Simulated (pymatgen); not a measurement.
# Ti₂FeNiSb₂: X-ray and neutron lines compared

Ti₂FeNiSb₂, trigonal, space group R3m (No. 160), a = 4.209 Å and c = 20.403 Å (computed by DFT). Both patterns were computed from this one structure by kinematic theory, for Cu Kα radiation (1.5418 Å) and neutrons of 1.5402 Å (nuclear scattering alone). The axis Q = 4π sin θ/λ doesn’t depend on the wavelength, so lines of the same planes stand at the same place.

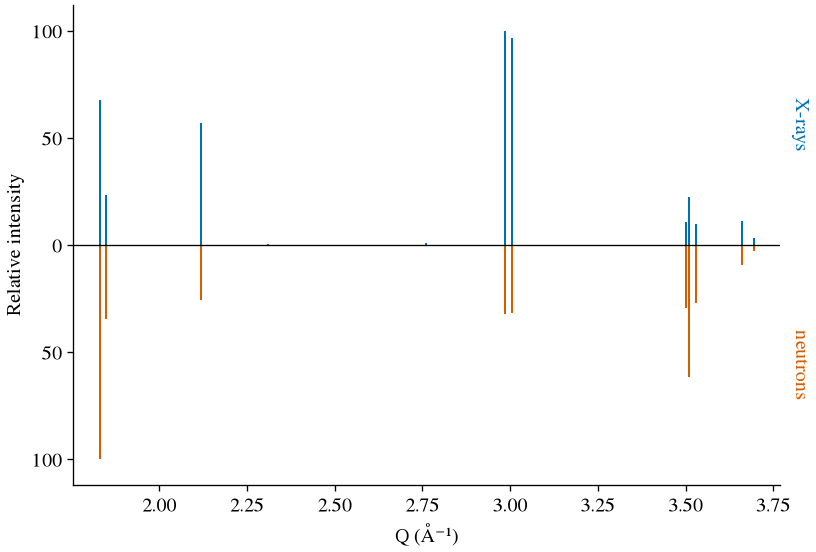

In the range that both cover, (110) (d = 2.104 Å) is the strongest line with X-rays and (012) (d = 3.433 Å) with neutrons. (116) goes from 22 % with X-rays to 62 % with neutrons. (110) goes from 100 % with X-rays to 32 % with neutrons. X-rays scatter from electrons, so Sb with 51 of them outweighs Ti with 22, and the atoms' scattering falls off towards high Q. Neutrons scatter from nuclei, without such a fall-off, and with scattering lengths that have nothing to do with the number of electrons: 5.6 fm for Sb, 10.3 fm for Ni, 9.4 fm for Fe and −3.4 fm for Ti. The negative sign of Ti means a phase opposite to that of the other nuclei. Both patterns are scaled to their strongest line in the range shown; lines under about 0.5 % are missing. The run says nothing on whether this crystal structure is the stable one.

Wall times of the underlying runs (pymatgen, Ti2FeNiSb2), all on 1 thread of Arm Neoverse V1, shared host:

| run | wall time |
| --- | --- |
| X-ray powder pattern | 1.3 s |
| neutron powder pattern | 1.3 s |
